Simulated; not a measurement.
# The band structure of Be at 150 K

Be (space group Im3̄m) as one snapshot of a short molecular-dynamics run at 150 K. Each dot is a state of the changed cell, its area the share of a small-cell state at that wave vector; grey lines are the bands of the unchanged cell, joined by number, so that crossings can look like narrow gaps. Taken from an LDA calculation by the program (a plane-wave cutoff of 420 eV and 6 × 6 × 6 k-points). Zero is the Fermi level.

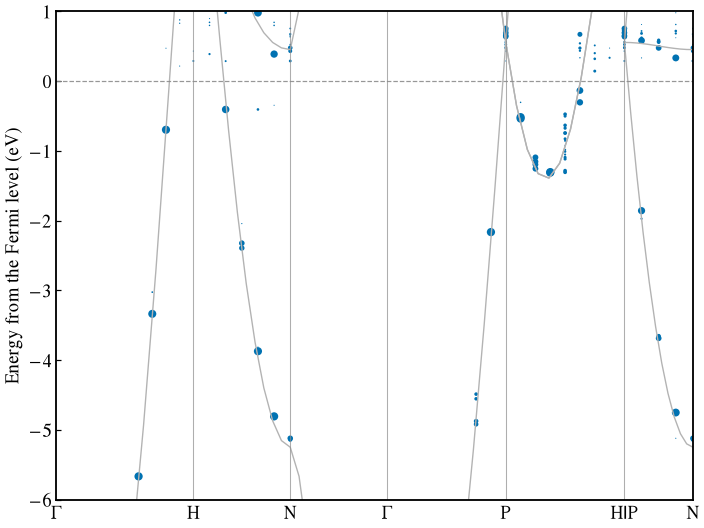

Below the Fermi level, down to −5.0 eV, 52 % of the weight still sits in levels that hold at least 0.8 of a state (levels at one energy counted together); 37 % is spread over levels that hold less than half. So the bands are blurred but not washed out by thermal motion. One set of positions of 32 atoms is shown; an average over many would turn the separate levels into smooth, broadened bands. At this cell the functional itself gives a pressure of −6 GPa. Be normally takes another structure (P6₃/mmc). Spin–orbit coupling is left out.

Measured cost of the runs behind these results (LDA, Be, cutoff 420 eV), all on 2 threads of Arm Neoverse V1, shared host:

| run | atoms | k-mesh | dense mesh | wall time |
| --- | --- | --- | --- | --- |
| SCF, states at listed k-points and DOS | 32 | 6×6×6 | – | 3.2 min |
| SCF, bands and DOS | 1 | 22×22×22 | 30×30×30 | 2.9 s |
